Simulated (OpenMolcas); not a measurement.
**Multiconfigurational calculation, with input and output: Pr³⁺**

System: Pr³⁺, among 6 point charges of −0.5 e at 2.22 Å, trigonal antiprism (D3d), axial distortion 0.91, whose field is part of the energies.
Method: state-averaged CASSCF, active space 2 electrons in the shell 4f, basis ANO-RCC-VDZP, DKH2 scalar Hamiltonian, spin-orbit coupling by RASSI with atomic mean-field integrals (OpenMolcas).

### Results in brief

- outcome: converged
- energy of the lowest spin-free term: −9230.63214 hartree
- energy of the lowest spin-orbit level: −9230.64424 hartree
- largest spread among components of a term: 0.2 cm⁻¹
- hardware: 1 thread of Intel Xeon @ 2.50GHz (Skylake/Cascade Lake), 64 GiB of memory available, shared host
- wall time: 14 s

### Notes

Without dynamic correlation the splittings between terms come out too large, often by 20 to 50 %. Caveats: point charges have no covalency.

### Input file
```
&GATEWAY
Coord
1

Pr 0.0 0.0 0.0
Basis=ANO-RCC-VDZP
Group=XYZ
NoMove
AngMom=0.0 0.0 0.0
AMFI
XField
3 Angstrom 0
0.000000 1.695862 1.432638 -0.500000
1.468660 -0.847931 1.432638 -0.500000
1.468660 0.847931 -1.432638 -0.500000
&SEWARD
&RASSCF
FileOrb=start.orb
Symmetry=1
Spin=3
nActEl=2 0 0
Inactive=15 12
Ras2=0 7
CIRoot=21 21 1
SDav=21
CIMx=300
Iter=120 100
PrWF=0.3
OrbListing=Nothing
MaxOrb=0
>>> COPY $Project.JobIph JOB001
&RASSCF
FileOrb=start.orb
Symmetry=1
Spin=1
nActEl=2 0 0
Inactive=15 12
Ras2=0 7
CIRoot=28 28 1
SDav=28
CIMx=300
Iter=120 100
PrWF=0.3
OrbListing=Nothing
MaxOrb=0
CIOnly
>>> COPY $Project.JobIph JOB002
&RASSI
NrOfJobIphs=2 21 27
1 2 3 4 5 6 7 8 9 10 11 12 13 14 15 16 17 18 19 20 21
1 2 3 4 5 6 7 8 9 10 11 12 13 14 15 16 17 18 19 20 21 22 23 24 25 26 27
IphNames
JOB001
JOB002
EJob
SpinOrbit
DIPRint=1.0
SOCoupling=1000.0
Subsets=2
Property=9
'ANGMOM' 1 'ANGMOM' 2 'ANGMOM' 3 'MLTPL  1' 1 'MLTPL  1' 2 'MLTPL  1' 3
'AMFI' 1 'AMFI' 2 'AMFI' 3
SOProperty=3
'ANGMOM' 1 'ANGMOM' 2 'ANGMOM' 3
```

The file start.orb holds starting orbitals from an earlier step. A driver script formed the levels outside the program, from RASSI's spin-orbit matrix and the active-space energies, averaged over the components of each term or state.

Run as:
```bash
OMP_NUM_THREADS=1 MOLCAS_MEM=2252 MOLCAS_PROJECT=a pymolcas a.inp > a.log  # once for each step of the input, in one work folder
```

### Log (extracts)
```
--- SEWARD ---
Basis set label: PR.ANO-RCC...7S6P4D2F1G.

      Electronic valence basis set:
      ------------------
      Associated Effective Charge  59.000000 au
      Associated Actual Charge     59.000000 au
      Nuclear Model: Point charge

      Shell  nPrim  nBasis  Cartesian Spherical Contaminant
         s      25       7        X
         p      22       6        X
         d      15       4                 X
         f      11       2                 X
         g       4       1                 X
                  Relativistic Douglas-Kroll-Hess integrals:
                    - DKH order of Hamiltonian: 2
                    - DKH order of Properties : 0
                  Atomic mean-field integrals
--- RASSCF ---
Wave function specifications:
      -----------------------------

      Number of closed shell electrons          54
      Number of electrons in active shells       2
      Max number of holes in RAS1 space          0
      Max nr of electrons in RAS3 space          0
      Number of inactive orbitals               27
      Number of active orbitals                  7
      Number of secondary orbitals              34
      Spin quantum number                      1.0
      State symmetry                             1
Orbital specifications:
      -----------------------

      Symmetry species                           1   2
                                                ag  au
      Frozen orbitals                            0   0
      Inactive orbitals                         15  12
      Active orbitals                            0   7
      RAS1 orbitals                              0   0
      RAS2 orbitals                              0   7
      RAS3 orbitals                              0   0
      Secondary orbitals                        21  13
      Deleted orbitals                           0   0
      Number of basis functions                 36  32
      Number of CSFs                            21
      Number of root(s) required                21
      Iter CI   SX   CI       RASSCF       Energy    max ROT     max BLB   max BLB  Level Ln srch  Step   QN
          iter iter root      energy       change     param      element    value   shift minimum  type update
 Nr of preliminary CI iterations:   1
      Total energies have been shifted. Add                -9000.00 au
        1   1    6    0  -230.54762520    0.00E+00  -7.99E-02   12  25 2 -1.84E-01*  0.29   0.00    SX    NO
        2   1    6    0  -230.59879730   -5.12E-02* -3.23E-02   12  25 1  5.62E-02*  0.49   0.00    SX    NO
        3   1    6    0  -230.60353177   -4.73E-03* -6.02E-03   12  22 2  1.36E-02*  0.44   0.00    SX    NO
        4   1    5    0  -230.60391605   -3.84E-04*  2.69E-03   12  25 1  4.20E-03*  0.46   0.00    SX    NO
        5   1    5    0  -230.60395325   -3.72E-05* -4.26E-04   12  22 2  1.59E-03*  0.45   0.89    QN   YES
        6   1    4    0  -230.60395728   -4.02E-06*  1.89E-04   12  22 2  4.57E-04*  0.45   1.31    QN   YES
        7   1    4    0  -230.60395761   -3.37E-07* -2.79E-05   11  18 2 -6.93E-05   0.45   1.06    QN   YES
        8   1    4    0  -230.60395762   -1.26E-08* -2.17E-05   11  18 2 -3.09E-05   0.45   1.69    QN   YES
        9   1    3    0  -230.60395763   -3.65E-09  -3.14E-06   12  22 2 -6.14E-06   0.45   1.04    QN   YES
      Convergence after  9 iterations
       10   1    3    0  -230.60395763   -3.82E-11  -3.14E-06   11  24 2 -1.30E-06   0.45   1.04    QN   YES
      Natural orbitals and occupation numbers for root  1
      sym 2:   0.474882   0.000000   0.474882   0.001451   0.523667   0.001451   0.523667
      Natural orbitals and occupation numbers for root  2
      sym 2:   0.468084   0.002166   0.529750   0.002166   0.468084   0.000000   0.529750
      Natural orbitals and occupation numbers for root  3
      sym 2:   0.518135   0.518135  -0.000000   0.000625   0.000625   0.481240   0.481240
::    RASSCF root number  1 Total energy:  -9230.63213880
::    RASSCF root number  2 Total energy:  -9230.63213880
::    RASSCF root number  3 Total energy:  -9230.63201702
::    RASSCF root number  4 Total energy:  -9230.63201702
::    RASSCF root number  5 Total energy:  -9230.63178906
::    RASSCF root number  6 Total energy:  -9230.63146947
::    RASSCF root number  7 Total energy:  -9230.63083986
::    RASSCF root number  8 Total energy:  -9230.63083986
::    RASSCF root number  9 Total energy:  -9230.63018196
::    RASSCF root number 10 Total energy:  -9230.63018195
::    RASSCF root number 11 Total energy:  -9230.62993544
::    RASSCF root number 12 Total energy:  -9230.60433046
::    RASSCF root number 13 Total energy:  -9230.60433046
::    RASSCF root number 14 Total energy:  -9230.60423195
::    RASSCF root number 15 Total energy:  -9230.60391988
::    RASSCF root number 16 Total energy:  -9230.60391988
::    RASSCF root number 17 Total energy:  -9230.60352786
::    RASSCF root number 18 Total energy:  -9230.60326174
::    RASSCF root number 19 Total energy:  -9230.50543198
::    RASSCF root number 20 Total energy:  -9230.50330337
::    RASSCF root number 21 Total energy:  -9230.50330336
--- RASSCF ---
Wave function specifications:
      -----------------------------

      Number of closed shell electrons          54
      Number of electrons in active shells       2
      Max number of holes in RAS1 space          0
      Max nr of electrons in RAS3 space          0
      Number of inactive orbitals               27
      Number of active orbitals                  7
      Number of secondary orbitals              34
      Spin quantum number                      0.0
      State symmetry                             1
Orbital specifications:
      -----------------------

      Symmetry species                           1   2
                                                ag  au
      Frozen orbitals                            0   0
      Inactive orbitals                         15  12
      Active orbitals                            0   7
      RAS1 orbitals                              0   0
      RAS2 orbitals                              0   7
      RAS3 orbitals                              0   0
      Secondary orbitals                        21  13
      Deleted orbitals                           0   0
      Number of basis functions                 36  32
      Number of CSFs                            28
      Number of root(s) required                28
      Iter CI   SX   CI       RASSCF       Energy    max ROT     max BLB   max BLB  Level Ln srch  Step   QN
          iter iter root      energy       change     param      element    value   shift minimum  type update
 Nr of preliminary CI iterations:   1
        1   1    0    0 -9230.53988105    0.00E+00   0.00E+00   19  32 2 -5.08E-03*  0.00   0.00    SX    NO
      Natural orbitals and occupation numbers for root  1
      sym 2:   0.457067   0.180578   0.039329   1.090657   0.039328   0.180577   0.012463
      Natural orbitals and occupation numbers for root  2
      sym 2:   0.000000   0.086144   0.086144   0.827715   0.086142   0.086142   0.827715
      Natural orbitals and occupation numbers for root  3
      sym 2:   0.057049   0.025691   0.746735   0.000476   0.698518   0.276940   0.194592
::    RASSCF root number  1 Total energy:  -9230.60080081
::    RASSCF root number  2 Total energy:  -9230.60074090
::    RASSCF root number  3 Total energy:  -9230.60066098
::    RASSCF root number  4 Total energy:  -9230.60066098
::    RASSCF root number  5 Total energy:  -9230.60032441
::    RASSCF root number  6 Total energy:  -9230.60032441
::    RASSCF root number  7 Total energy:  -9230.59944297
::    RASSCF root number  8 Total energy:  -9230.59944297
::    RASSCF root number  9 Total energy:  -9230.59939451
::    RASSCF root number 10 Total energy:  -9230.53635802
::    RASSCF root number 11 Total energy:  -9230.53549008
::    RASSCF root number 12 Total energy:  -9230.53549008
::    RASSCF root number 13 Total energy:  -9230.53419426
::    RASSCF root number 14 Total energy:  -9230.53419426
::    RASSCF root number 15 Total energy:  -9230.51778253
::    RASSCF root number 16 Total energy:  -9230.51778175
::    RASSCF root number 17 Total energy:  -9230.51572919
::    RASSCF root number 18 Total energy:  -9230.51572919
::    RASSCF root number 19 Total energy:  -9230.51475944
::    RASSCF root number 20 Total energy:  -9230.51475944
::    RASSCF root number 21 Total energy:  -9230.51442239
::    RASSCF root number 22 Total energy:  -9230.51384002
::    RASSCF root number 23 Total energy:  -9230.51358764
::    RASSCF root number 24 Total energy:  -9230.51358764
::    RASSCF root number 25 Total energy:  -9230.51322945
::    RASSCF root number 26 Total energy:  -9230.51322944
::    RASSCF root number 27 Total energy:  -9230.51309251
::    RASSCF root number 28 Total energy:  -9230.34761907
--- RASSI ---
SPIN-FREE ENERGIES:
  (Shifted by EMIN (a.u.) =      -9230.6321387991)

 SF State       Relative EMIN(au)   Rel lowest level(eV)    D:o, cm**(-1)      L_eff

     1             0.0000000000        0.0000000000              0.0000         5.0
     2             0.0000000000        0.0000000000              0.0000         5.0
     3             0.0001217741        0.0033136434             26.7263         5.0
     4             0.0001217741        0.0033136434             26.7263         5.0
     5             0.0003497422        0.0095169701             76.7595         5.0
     6             0.0006693298        0.0182133926            146.9009         5.0
     7             0.0012989359        0.0353458463            285.0835         5.0
     8             0.0012989359        0.0353458463            285.0835         5.0
     9             0.0019568437        0.0532484303            429.4776         5.0
    10             0.0019568447        0.0532484579            429.4778         5.0
    11             0.0022033562        0.0599563776            483.5808         5.0
    12             0.0278083419        0.7567035332           6103.2256         3.0
    13             0.0278083424        0.7567035470           6103.2257         3.0
    14             0.0279068510        0.7593841020           6124.8458         3.0
    15             0.0282189148        0.7678757913           6193.3359         3.0
    16             0.0282189148        0.7678757913           6193.3359         3.0
    17             0.0286109358        0.7785432246           6279.3746         3.0
    18             0.0288770549        0.7857846946           6337.7810         3.0
    22             0.0313379856        0.8527500292           6877.8928         4.0
    23             0.0313978950        0.8543802474           6891.0414         4.0
    24             0.0314778233        0.8565552092           6908.5837         4.0
    25             0.0314778233        0.8565552092           6908.5837         4.0
    26             0.0318143902        0.8657136605           6982.4516         4.0
    27             0.0318143902        0.8657136605           6982.4516         4.0
    28             0.0326958279        0.8896988018           7175.9048         4.0
    29             0.0326958279        0.8896988018           7175.9048         4.0
    30             0.0327442862        0.8910174189           7186.5401         4.0
    31             0.0957807810        2.6063278263          21021.4516         2.0
    32             0.0966487204        2.6299456600          21211.9423         2.0
    33             0.0966487222        2.6299457098          21211.9427         2.0
    34             0.0979445378        2.6652066484          21496.3413         2.0
    35             0.0979445388        2.6652066769          21496.3416         2.0
    36             0.1143562666        3.1117925389          25098.2994         6.0
    37             0.1143570476        3.1118137918          25098.4709         6.0
    38             0.1164096091        3.1676668353          25548.9560         6.0
    39             0.1164096091        3.1676668353          25548.9560         6.0
    40             0.1173793542        3.1940549441          25761.7905         6.0
    41             0.1173793542        3.1940549441          25761.7905         6.0
    42             0.1177164100        3.2032266997          25835.7657         6.0
    43             0.1182987791        3.2190737698          25963.5809         6.0
Eigenvalues of complex Hamiltonian:
   -----------------------------------
  (Shifted by EMIN (a.u.) =      -9230.6321387991)

 SO State       Relative EMIN(au)   Rel lowest level(eV)    D:o, cm**(-1)     J-value

     1            -0.0121036560        0.0000000000              0.0000         1.7
     2            -0.0121036559        0.0000000012              0.0000         1.7
     3            -0.0120874506        0.0004409700              3.5567         3.0
     4            -0.0118940589        0.0057034278             46.0012         2.9
     5            -0.0112994875        0.0218825399            176.4946         3.5
     6            -0.0112994875        0.0218825379            176.4946         3.5
     7            -0.0105452487        0.0424064230            342.0309         3.8
     8            -0.0105452478        0.0424064466            342.0311         3.8
     9            -0.0102222630        0.0511953119            412.9180         3.9
    10            -0.0017406226        0.2819925032           2274.4229         1.9
    11            -0.0017406224        0.2819925085           2274.4230         1.9
    12            -0.0016322082        0.2849426102           2298.2171         3.4
    13            -0.0016322082        0.2849426107           2298.2171         3.4
    14            -0.0012323689        0.2958227906           2385.9717         4.2
    15            -0.0011227070        0.2988068436           2410.0397         4.1
    16            -0.0005843938        0.3134550919           2528.1858         4.6
    17            -0.0005843936        0.3134550974           2528.1859         4.6
    18            -0.0001266685        0.3259104320           2628.6449         4.8
    19            -0.0001266677        0.3259104533           2628.6451         4.8
    20             0.0000513549        0.3307546950           2667.7165         4.9
    21             0.0091446335        0.5781954118           4663.4605         3.8
    22             0.0091446336        0.5781954158           4663.4605         3.8
    23             0.0092078377        0.5799152848           4677.3322         2.3
    24             0.0092150348        0.5801111283           4678.9118         2.2
    25             0.0094508614        0.5865282967           4730.6697         4.7
    26             0.0094508616        0.5865283037           4730.6698         4.7
    27             0.0099139564        0.5991297539           4832.3074         5.2
    28             0.0101265960        0.6049159722           4878.9764         5.2
    29             0.0106118403        0.6181201438           4985.4752         5.6
    30             0.0106118404        0.6181201469           4985.4752         5.6
    31             0.0110216945        0.6292728430           5075.4278         5.8
    32             0.0110216954        0.6292728680           5075.4280         5.8
    33             0.0111676347        0.6332440779           5107.4579         5.9
    34             0.0194925532        0.8597766520           6934.5664         1.7
    35             0.0194925534        0.8597766573           6934.5664         1.7
    36             0.0195922246        0.8624888500           6956.4417         2.0
    37             0.0199116628        0.8711812041           7026.5503         1.1
    38             0.0199116629        0.8711812075           7026.5503         1.1
    39             0.0258828535        1.0336655828           8337.0752         2.7
    40             0.0259002020        1.0341376574           8340.8827         2.9
    41             0.0260227409        1.0374721104           8367.7769         2.7
Weights of the five most important spin-orbit-free states for each spin-orbit state.

 SO State  Total energy (au)           Spin-free states, spin, and weights
 -------------------------------------------------------------------------------------------------------
    1        -0.012104       3 1.0  0.3854    4 1.0  0.3842    2 1.0  0.1746   24 0.0  0.0219    5 1.0  0.0189
    2        -0.012104       4 1.0  0.3854    3 1.0  0.3842    1 1.0  0.1746   25 0.0  0.0219    5 1.0  0.0189
    3        -0.012087       2 1.0  0.3322    1 1.0  0.3322    5 1.0  0.2859   22 0.0  0.0250    7 1.0  0.0109
    4        -0.011894       2 1.0  0.2989    1 1.0  0.2989    6 1.0  0.2660    8 1.0  0.0409    7 1.0  0.0409
    5        -0.011299       8 1.0  0.3371    6 1.0  0.2574    5 1.0  0.2519    9 1.0  0.0452   10 1.0  0.0451
    6        -0.011299       7 1.0  0.3371    6 1.0  0.2574    5 1.0  0.2519   10 1.0  0.0452    9 1.0  0.0451
    7        -0.010545       9 1.0  0.3950    8 1.0  0.1950    7 1.0  0.1944   11 1.0  0.1594   28 0.0  0.0219
    8        -0.010545      10 1.0  0.3950    7 1.0  0.1950    8 1.0  0.1944   11 1.0  0.1594   29 0.0  0.0219
    9        -0.010222      11 1.0  0.4148   10 1.0  0.2651    9 1.0  0.2651   30 0.0  0.0255    7 1.0  0.0083
   10        -0.001741       4 1.0  0.7901    1 1.0  0.0910    2 1.0  0.0875    7 1.0  0.0120    5 1.0  0.0098
   11        -0.001741       3 1.0  0.7901    2 1.0  0.0910    1 1.0  0.0875    8 1.0  0.0120    5 1.0  0.0098
   12        -0.001632       2 1.0  0.5012    5 1.0  0.1520    6 1.0  0.1371    3 1.0  0.0882    4 1.0  0.0865
```

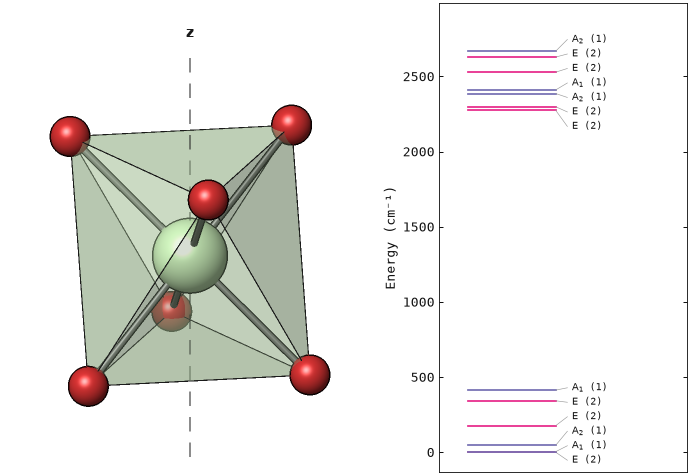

Pr³⁺ (4f²) among 6 point charges of −0.5 e at 2.22 Å, arranged as: trigonal antiprism (D3d), axial distortion 0.91, with its levels. Labels give the representation in O, Td, D4 or D3 as the site allows (double group for half-integer spin) where it could be assigned and, in brackets, the degeneracy; spin-free states, where drawn, share the zero of the spin-orbit levels. The ground level is E, doubly degenerate, 98 % from states of spin multiplicity 3 (of the 28 states of multiplicity 1, 27 enter the spin-orbit step), effective J = 4.00, with |mJ| = 4 the largest share (96 %). Its principal g values are 0.00, 0.00 and 6.22, easy-axis. The next level lies at 3.6 cm⁻¹ (A₁). The lowest J multiplet spreads over 413 cm⁻¹.
